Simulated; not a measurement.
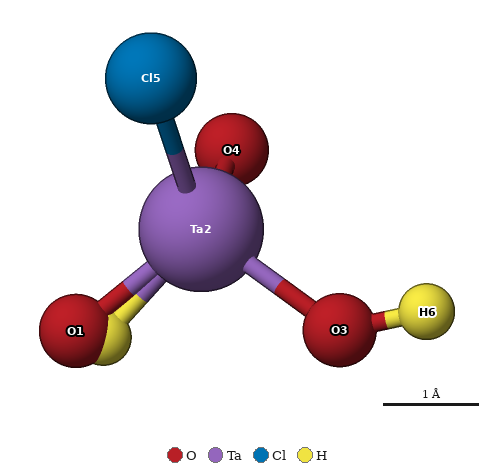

The structure (ball-and-stick view, seen at a tilt; atoms are numbered from 1 in the order of the input). Sticks mark near contacts. Bond lengths as drawn: Cl–Ta 2.31 Å, H–O 0.30 to 0.96 Å, H–Ta 1.57 Å and O–Ta 1.71 to 1.90 Å.

# TaH2ClO3: single-point calculation

System: TaH2ClO3.
Method: RKS revPBE0-d4/def2-mTZVP.

Some settings of this run were made unusual or wrong on purpose. The geometry comes from this level: PBE0-D4/def2-TZVP. Figures and captions count atoms from 1; the log counts them from 0 in places.

### The input
```yaml
crystal:
  periodic: [false, false, false]
  atoms:
    - {symbol: O, position_ang: [-1.098792, -1.848523, 0.156318]}
    - {symbol: Ta, position_ang: [-0.398705, -0.286119, 0.099407]}
    - {symbol: O, position_ang: [1.094449, -0.321377, 1.269784]}
    - {symbol: O, position_ang: [0.087620, 0.021428, -1.708760]}
    - {symbol: Cl, position_ang: [-1.924997, 1.304923, 0.798390]}
    - {symbol: H, position_ang: [1.768009, 0.320518, 1.494351]}
    - {symbol: H, position_ang: [-0.798792, -1.798523, 0.156318]}
basis:
  gaussian: {orbitals: def2-mTZVP, final_grid: {core_spheres: 20, valence_spheres: 16, degree: 47}}
hamiltonian: {xc: {name: revPBE0}, dispersion: d4, pseudopotentials: {relativity: scalar}}
accuracy: high
scf: {lower_state_search: off}
output: {forces: true}
```

Machine: 4 threads of Arm Neoverse V1, 23 GiB of memory available, shared host.

Launch command:
```bash
dft run in.yaml --threads 4 --pin off --events-out ev --progress --plain --max-ram 10444MiB
```

### Log
```
Functional definition: revPBE0
  name "revPBE0"
  cite "Zhang & Yang, Phys. Rev. Lett. 80, 890 (1998) doi:10.1103/PhysRevLett.80.890"
  cite "Adamo & Barone, J. Chem. Phys. 110, 6158 (1999) doi:10.1063/1.478522"
  cite "Perdew, Burke & Ernzerhof, Phys. Rev. Lett. 77, 3865 (1996) doi:10.1103/PhysRevLett.77.3865"
  parameter a = 0.25
  parameter kappa = 1.245
  parameter beta = 0.06672455060314922
  exchange = (1 - a)*pbe_x(kappa = kappa, mu = beta*pi^2/3) + a*exact_x
  correlation = pbe_c(beta = beta)
these checks for a lower state are left out or cut short: stability, starts, cluster_reference, orbital_swaps, neighbouring_geometries, increment
2576 factors; integrals over basis functions are off by at most 1.0e-7 eV
mean field evaluation 1: about -20156.4375 eV, gradient 1.4e2 eV
mean field evaluation 2: about -19846.7995 eV, gradient 3.6e2 eV
mean field evaluation 4: about -20173.2613 eV, gradient 9.0e1 eV
mean field evaluation 8: about -20187.8068 eV, gradient 2.1e0 eV
mean field evaluation 16: about -20187.9884 eV, gradient 5.2e-3 eV
mean field -20187.98841152 eV, -741.8948902133 hartree, gradient 9.7e-9 eV, S^2 0.000000; 0 other end points of the search recorded, 0 dependent functions left out
the calculation of the forces begins
reference -20187.98841579 eV, -741.8948903704 hartree; 28, 28 occupied and 108, 108 virtual orbitals, 2576 factors
Total energy: -20188.38366899 eV, -741.9094156575 hartree
Relativity: scalar
Atom 0 at    -1.098792    -1.848523     0.156318 Å, force  -771.889436  -129.809541     0.170921 eV/Å
Atom 1 at    -0.398705    -0.286119     0.099407 Å, force     3.667575    11.246596    -5.868181 eV/Å
Atom 2 at     1.094449    -0.321377     1.269784 Å, force    -0.428548    -0.328679    -0.023645 eV/Å
Atom 3 at     0.087620     0.021428    -1.708760 Å, force    -1.368549    -0.881532     5.698410 eV/Å
Atom 4 at    -1.924997     1.304923     0.798390 Å, force     0.245631    -0.117433    -0.151780 eV/Å
Atom 5 at     1.768009     0.320518     1.494351 Å, force     0.301091     0.096178    -0.136791 eV/Å
Atom 6 at    -0.798792    -1.798523     0.156318 Å, force   769.472236   119.794411     0.311067 eV/Å
Dipole moment:     0.301021     0.038441     0.729477 e Å
Checks for a lower state left out: stability, starts, cluster_reference, orbital_swaps, neighbouring_geometries, increment
```

### Outcome

| quantity | value |
| --- | --- |
| outcome | converged |
| total energy | −20188.3837 eV |
| mean-field energy | −20187.9884 eV |
| dispersion energy | −0.3953 eV |
| largest force (length of the vector) | 782.728 eV/Å |
| dipole moment | 3.79 D |
| wall time | 5.5 s (CPU time 20 s) |
| peak memory | 0.53 GiB |

### What went wrong

The input was spoiled on purpose: two atoms are placed far too close. The run converged all the same; its numbers are those of the faulty input and shouldn't be used.
